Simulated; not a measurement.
# CaAl2SiO6 (C2): the host for defect calculations, part 3 of 4

Aim: the runs on the perfect crystal CaAl2SiO6 (C2) that a defect calculation needs first.

Plane-wave PAW DFT, PBEsol; relaxation of the host's cell and atoms; PAW set soft_1 (the session's first sound run).

So far. Step 3 (Dielectric tensors of the host): The principal values of the electronic dielectric tensor are 3.15, 3.19 and 3.29. The principal values of the static dielectric tensor are 8.94, 9.52 and 9.96.

## 6. Defect free supercell relaxed from its symmetric sites

This cell, the one that will hold the defects, is built from the relaxed host. Its coarser k-points can move the atoms a little, so it is relaxed from the symmetric sites, as the reference for the test of stability.

This step: plane-wave PAW DFT, PBEsol; relaxation of the defect-free supercell from its symmetric sites; PAW set soft_1.

pristine.symmetric/input.yaml

```yaml
crystal:
  lattice:
    - [4.8125973616, -4.3113314834, 0.0068615684]
    - [4.8125973616, 4.3113314834, 0.0068615684]
    - [-2.9136820839, 0.0, 10.145623482]
  atoms:
    - { symbol: Ca, position: [0.3118398546, 0.6881601454, 0.0] }
    - { symbol: Ca, position: [0.6880770581, 0.3119229419, 0.25] }
    - { symbol: Al, position: [0.3848771246, 0.1853066669, 0.481190245] }
    - { symbol: Al, position: [0.8146933331, 0.6151228754, 0.018809755] }
    - { symbol: Al, position: [0.9112236237, 0.0887763763, 0.0] }
    - { symbol: Al, position: [0.0898031068, 0.9101968932, 0.25] }
    - { symbol: Si, position: [0.6130533011, 0.8055639368, 0.2664856427] }
    - { symbol: Si, position: [0.1944360632, 0.3869466989, 0.2335143572] }
    - { symbol: O, position: [0.1788532455, 0.0118181965, 0.4316840955] }
    - { symbol: O, position: [0.6437688049, 0.1002924557, 0.0375146412] }
    - { symbol: O, position: [0.3732243045, 0.3429620597, 0.36193747] }
    - { symbol: O, position: [0.9881818035, 0.8211467545, 0.0683159045] }
    - { symbol: O, position: [0.8997075443, 0.3562311951, 0.4624853588] }
    - { symbol: O, position: [0.6570379403, 0.6267756955, 0.13806253] }
    - { symbol: O, position: [0.8049743813, 0.9696755135, 0.3087568071] }
    - { symbol: O, position: [0.3733509694, 0.9048606044, 0.2219174548] }
    - { symbol: O, position: [0.6187650259, 0.6713323669, 0.3821684342] }
    - { symbol: O, position: [0.0303244865, 0.1950256187, 0.191243193] }
    - { symbol: O, position: [0.0951393956, 0.6266490306, 0.2780825452] }
    - { symbol: O, position: [0.3286676331, 0.3812349741, 0.1178315658] }
    - { symbol: Ca, position: [0.3118398546, 0.6881601454, 0.5] }
    - { symbol: Ca, position: [0.6880770581, 0.3119229419, 0.75] }
    - { symbol: Al, position: [0.3848771246, 0.1853066669, 0.981190245] }
    - { symbol: Al, position: [0.8146933331, 0.6151228754, 0.518809755] }
    - { symbol: Al, position: [0.9112236237, 0.0887763763, 0.5] }
    - { symbol: Al, position: [0.0898031068, 0.9101968932, 0.75] }
    - { symbol: Si, position: [0.6130533011, 0.8055639368, 0.7664856428] }
    - { symbol: Si, position: [0.1944360632, 0.3869466989, 0.7335143572] }
    - { symbol: O, position: [0.1788532455, 0.0118181965, 0.9316840955] }
    - { symbol: O, position: [0.6437688049, 0.1002924557, 0.5375146412] }
    - { symbol: O, position: [0.3732243045, 0.3429620597, 0.86193747] }
    - { symbol: O, position: [0.9881818035, 0.8211467545, 0.5683159045] }
    - { symbol: O, position: [0.8997075443, 0.3562311951, 0.9624853588] }
    - { symbol: O, position: [0.6570379403, 0.6267756955, 0.63806253] }
    - { symbol: O, position: [0.8049743813, 0.9696755135, 0.808756807] }
    - { symbol: O, position: [0.3733509694, 0.9048606044, 0.7219174548] }
    - { symbol: O, position: [0.6187650259, 0.6713323669, 0.8821684342] }
    - { symbol: O, position: [0.0303244865, 0.1950256187, 0.691243193] }
    - { symbol: O, position: [0.0951393956, 0.6266490306, 0.7780825452] }
    - { symbol: O, position: [0.3286676331, 0.3812349741, 0.6178315658] }
basis:
  ecutwfc: 420
  xc_grid: 2
hamiltonian:
  xc: pbesol
  pseudopotentials: { kind: paw, paw: { folder: soft_1 }, xc_functional: pbe }
kpoints:
  mp_grid: { grid: [1, 1, 1], shift: [0.25, 0.25, 0.25] }
scf:
  occupations: { method: fermi_dirac, width: 0.01 }
  max_iter: 80
output:
  forces: true
relax:
  f_tol: 0.01
  max_steps: 60
  escape_saddle: false
checkpoint:
  write: "../pristine.symmetric.run"
  compress: false
  write_wavefunctions: false
  write_every: 100000
```

The run is started by

```sh
> dft run input.yaml --threads 4 --pin off --max-ram 15073MiB --backend cpu --events-out ev --progress --plain --runs-dir out
```

Numbers of over 12 decimals in the logs are rounded to 6 here.

The log of the run:

```text
[...]
Crystal: 40 atoms, lattice volume = 421.189 Å³
Basis set: ecut = 420 eV, 8233 PW (Γ), exchange–correlation on 90×90×144 points (8 copies of the dense FFT grid, shifted against one another)
Bands: 152, of which v1, the nominal top of the filled ones, is band 112 counted from 1 (111 counted from 0)
Symmetry: 4 space group operations
[...]
k-points: 1
[...]
SCF iter   1: F=—  HF=-27397.329611 eV  |F-HF|=—  |Δ(HF+E_count)|=         —  Δρ=9.19e-2  dr2=5.21e1  ethr=3.10e-3  ⟨swp⟩=8.0  Hψ=770  notcnv=0  defer=18
[...]
SCF iter   9: F=-27379.511388 eV  HF=-27379.511388 eV  |F-HF|=8.46e-8  |Δ(HF+E_count)|=   6.10e-6  Δρ=1.96e-5  dr2=1.15e-6  ethr=1.12e-9  ⟨swp⟩=3.0  Hψ=583  notcnv=0
SCF 1 converged in 9 iterations: F = -27379.511388 eV  dr2 = 1.15e-6
[...]
relax step   1: F+E_penalty+E_count = -27379.51138807 eV  Δ(F+E_penalty+E_count) = +0.000e0 eV  max|allowed force component| = 5.324e-2 eV/Å  Δτ_max = 0.0000 Å  (9 SCF iters, dr2 threshold 2.50e-6 eV, accepted)
[...]
relax step   2: F+E_penalty+E_count = -27379.51290437 eV  Δ(F+E_penalty+E_count) = -1.516e-3 eV  max|allowed force component| = 3.234e-2 eV/Å  Δτ_max = 0.0033 Å  (5 SCF iters, dr2 threshold 1.77e-7 eV, accepted)
relax step   3: F+E_penalty+E_count = -27379.51441192 eV  Δ(F+E_penalty+E_count) = -1.508e-3 eV  max|allowed force component| = 4.210e-2 eV/Å  Δτ_max = 0.0091 Å  (6 SCF iters, accepted)
relax step   4: F+E_penalty+E_count = -27379.51448942 eV  Δ(F+E_penalty+E_count) = -7.750e-5 eV  max|allowed force component| = 3.780e-2 eV/Å  Δτ_max = 0.0066 Å  (5 SCF iters, dr2 threshold 6.54e-7 eV, accepted)
relax step   5: F+E_penalty+E_count = -27379.51491604 eV  Δ(F+E_penalty+E_count) = -4.266e-4 eV  max|allowed force component| = 5.738e-3 eV/Å  Δτ_max = 0.0033 Å  (4 SCF iters, dr2 threshold 1.15e-6 eV, accepted)
[...]
SCF iter   3: F=-27379.514916 eV  HF=-27379.514916 eV  |F-HF|=1.37e-8  |Δ(HF+E_count)|=   2.21e-8  Δρ=3.50e-6  dr2=4.20e-8  ethr=4.46e-11  ⟨swp⟩=4.0  Hψ=442  notcnv=0
SCF 6 converged in 3 iterations: F = -27379.514916 eV  dr2 = 4.20e-8
relax step   6: F+E_penalty+E_count = -27379.51491611 eV  Δ(F+E_penalty+E_count) = -7.919e-8 eV  max|allowed force component| = 5.775e-3 eV/Å  Δτ_max = 0.0000 Å  (3 SCF iters, accepted)
SCF converged after 3 iterations
Free energy (F): -27379.514916 eV
[...]
Internal energy: -27379.514916 eV  (E = F + TS)
E sigma→0 (E₀):  -27379.514916 eV
Fermi energy:    9.538739 eV
[...]
--- Forces (eV/Å), atoms counted from 1 ---
  atom   1  Ca    -0.00000000     0.00134016     0.00000000
  atom   2  Ca     0.00000000     0.00096676     0.00000000
  atom   3  Al    -0.00406961     0.00099751    -0.00148064
  atom   4  Al     0.00406961     0.00099751     0.00148064
  atom   5  Al    -0.00000000    -0.00577604     0.00000000
  atom   6  Al     0.00000000    -0.00144825    -0.00000000
  atom   7  Si     0.00005506    -0.00218933    -0.00304297
  atom   8  Si    -0.00005506    -0.00218933     0.00304297
  atom   9  O      0.00143360     0.00252649    -0.00067362
  atom  10  O      0.00258009     0.00145520     0.00041322
  atom  11  O      0.00272809    -0.00089452    -0.00020047
  atom  12  O     -0.00143360     0.00252649     0.00067362
  atom  13  O     -0.00258009     0.00145520    -0.00041322
  atom  14  O     -0.00272809    -0.00089452     0.00020047
  atom  15  O     -0.00211563     0.00200638     0.00137330
  atom  16  O      0.00234388    -0.00123435     0.00054208
  atom  17  O     -0.00143686    -0.00022201    -0.00022298
  atom  18  O      0.00211563     0.00200638    -0.00137330
  atom  19  O     -0.00234388    -0.00123435    -0.00054208
  atom  20  O      0.00143686    -0.00022201     0.00022298
  atom  21  Ca    -0.00000000     0.00134016     0.00000000
  atom  22  Ca     0.00000000     0.00096676     0.00000000
  atom  23  Al    -0.00406961     0.00099751    -0.00148064
  atom  24  Al     0.00406961     0.00099751     0.00148064
  atom  25  Al    -0.00000000    -0.00577604     0.00000000
  atom  26  Al     0.00000000    -0.00144825    -0.00000000
  atom  27  Si     0.00005506    -0.00218933    -0.00304297
  atom  28  Si    -0.00005506    -0.00218933     0.00304297
  atom  29  O      0.00143360     0.00252649    -0.00067362
  atom  30  O      0.00258009     0.00145520     0.00041322
  atom  31  O      0.00272809    -0.00089452    -0.00020047
  atom  32  O     -0.00143360     0.00252649     0.00067362
  atom  33  O     -0.00258009     0.00145520    -0.00041322
  atom  34  O     -0.00272809    -0.00089452     0.00020047
  atom  35  O     -0.00211563     0.00200638     0.00137330
  atom  36  O      0.00234388    -0.00123435     0.00054208
  atom  37  O     -0.00143686    -0.00022201    -0.00022298
  atom  38  O      0.00211563     0.00200638    -0.00137330
  atom  39  O     -0.00234388    -0.00123435    -0.00054208
  atom  40  O      0.00143686    -0.00022201     0.00022298
  max |Σ_I F_I| component: 5.32e-5 eV/Å
--- Relaxed structure (6 steps of the walk, 6 accepted, 0 SCFs on fresh bases) ---
  F+E_penalty+E_count = -27379.51491611 eV   max|allowed force component| = 5.775e-3 eV/Å
  atoms:
    - { symbol: Ca, position: [0.311756, 0.688244, 1.0842021724855044e-19] }
    - { symbol: Ca, position: [0.688095, 0.311905, 0.250000] }
    - { symbol: Al, position: [0.384590, 0.185059, 0.481228] }
    - { symbol: Al, position: [0.814941, 0.615410, 0.018772] }
    - { symbol: Al, position: [0.911506, 0.088494, 1.0842021724855044e-19] }
    - { symbol: Al, position: [0.089489, 0.910511, 0.250000] }
    - { symbol: Si, position: [0.613283, 0.805803, 0.266325] }
    - { symbol: Si, position: [0.194197, 0.386717, 0.233675] }
    - { symbol: O, position: [0.178595, 0.011506, 0.431820] }
    - { symbol: O, position: [0.643621, 0.099587, 0.036463] }
    - { symbol: O, position: [0.371969, 0.344287, 0.362844] }
    - { symbol: O, position: [0.988494, 0.821405, 0.068180] }
    - { symbol: O, position: [0.900413, 0.356379, 0.463537] }
    - { symbol: O, position: [0.655713, 0.628031, 0.137156] }
    - { symbol: O, position: [0.805221, 0.969912, 0.308351] }
    - { symbol: O, position: [0.373498, 0.905640, 0.223155] }
    - { symbol: O, position: [0.620263, 0.670092, 0.381326] }
    - { symbol: O, position: [0.030088, 0.194779, 0.191649] }
    - { symbol: O, position: [0.094360, 0.626502, 0.276845] }
    - { symbol: O, position: [0.329908, 0.379737, 0.118674] }
    - { symbol: Ca, position: [0.311756, 0.688244, 0.5] }
    - { symbol: Ca, position: [0.688095, 0.311905, 0.750000] }
    - { symbol: Al, position: [0.384590, 0.185059, 0.981228] }
    - { symbol: Al, position: [0.814941, 0.615410, 0.518772] }
    - { symbol: Al, position: [0.911506, 0.088494, 0.5] }
    - { symbol: Al, position: [0.089489, 0.910511, 0.750000] }
    - { symbol: Si, position: [0.613283, 0.805803, 0.766325] }
    - { symbol: Si, position: [0.194197, 0.386717, 0.733675] }
    - { symbol: O, position: [0.178595, 0.011506, 0.931820] }
    - { symbol: O, position: [0.643621, 0.099587, 0.536463] }
    - { symbol: O, position: [0.371969, 0.344287, 0.862844] }
    - { symbol: O, position: [0.988494, 0.821405, 0.568180] }
    - { symbol: O, position: [0.900413, 0.356379, 0.963537] }
    - { symbol: O, position: [0.655713, 0.628031, 0.637156] }
    - { symbol: O, position: [0.805221, 0.969912, 0.808351] }
    - { symbol: O, position: [0.373498, 0.905640, 0.723155] }
    - { symbol: O, position: [0.620263, 0.670092, 0.881326] }
    - { symbol: O, position: [0.030088, 0.194779, 0.691649] }
    - { symbol: O, position: [0.094360, 0.626502, 0.776845] }
    - { symbol: O, position: [0.329908, 0.379737, 0.618674] }
```

Wall time 14 s (4 threads of Arm Neoverse V1, shared host); peak memory 0.67 GiB; 50 s of CPU time.

Relaxation path:

```tsv
step	energy less that of the first step (eV)	largest force component (eV/Å)
1	0.0000	0.0532
2	-0.0015	0.0323
3	-0.0030	0.0421
4	-0.0031	0.0378
5	-0.0035	0.0057
6	-0.0035	0.0058
```

The run keeps the 4 symmetry operations that it works with, so distortions that break them were not tested.

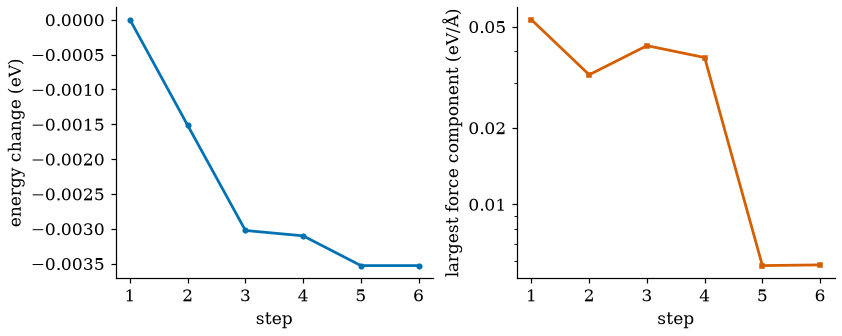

Energy and largest force along the relaxation.

The atoms that moved most (Å):

```tsv
atom	dx	dy	dz	length
O17	0.004	-0.012	-0.009	0.015
O40	-0.004	-0.012	0.009	0.015
O20	-0.004	-0.012	0.009	0.015
O37	0.004	-0.012	-0.009	0.015
O31	-0.002	0.011	0.009	0.015
O14	0.002	0.011	-0.009	0.015
O11	-0.002	0.011	0.009	0.015
O34	0.002	0.011	-0.009	0.015
```

Final coordinates:

```xyz
40
Lattice="4.8126 -4.3113 0.0069 4.8126 4.3113 0.0069 -2.9137 0.0000 10.1456" Properties=species:S:1:pos:R:3 pbc="T T T"
Ca    4.8126    1.6232    0.0069
Ca    4.0842   -1.6219    2.5433
Al    1.3393   -0.8602    4.8863
Al    6.8290   -0.8602    0.2003
Al    4.8126   -3.5483    0.0069
Al    4.0842    3.5397    2.5433
Si    6.0535    0.8300    2.7118
Si    2.1148    0.8300    2.3748
O    -0.3433   -0.7204    4.3824
O     3.4705   -2.3455    0.3750
O     2.3898   -0.1193    3.6862
O     8.5117   -0.7204    0.7041
O     4.6978   -2.3455    4.7115
O     5.7785   -0.1193    1.4003
O     7.6446    0.7100    3.1406
O     5.5058    2.2942    2.2728
O     5.0989    0.2148    3.8776
O     0.5238    0.7100    1.9459
O     2.6626    2.2942    2.8137
O     3.0695    0.2148    1.2089
Ca    3.3558    1.6232    5.0797
Ca    2.6273   -1.6219    7.6161
Al   -0.1175   -0.8602    9.9591
Al    5.3722   -0.8602    5.2731
Al    3.3558   -3.5483    5.0797
Al    2.6273    3.5397    7.6161
Si    4.5967    0.8300    7.7846
Si    0.6580    0.8300    7.4476
O    -1.8001   -0.7204    9.4552
O     2.0137   -2.3455    5.4479
O     0.9330   -0.1193    8.7590
O     7.0548   -0.7204    5.7770
O     3.2410   -2.3455    9.7843
O     4.3217   -0.1193    6.4732
O     6.1877    0.7100    8.2134
O     4.0489    2.2942    7.3456
O     3.6421    0.2148    8.9505
O    -0.9330    0.7100    7.0187
O     1.2057    2.2942    7.8865
O     1.6126    0.2148    6.2817
```

First to last step the energy falls by 0.004 eV; the largest move, 0.015 Å, is that of O17 and 3 other atoms alike.

(Part 3 of 4 ends here.)

[Logs are printed without paths, hosts, clocks, repeated set-up lines and the standing remarks that a program may print on its own settings, such as how far it seeks lower states.]

[Hosts, paths, dates, database ids (printed as entryN), source tags and the programs' standing remarks are cut or masked in the printed files.]

[Runs of the host that timed out are not shown.]

[For some hosts the program warned that the k-mesh of the response run may be too coarse for force constants and the static dielectric constant; such warnings are not always shown.]
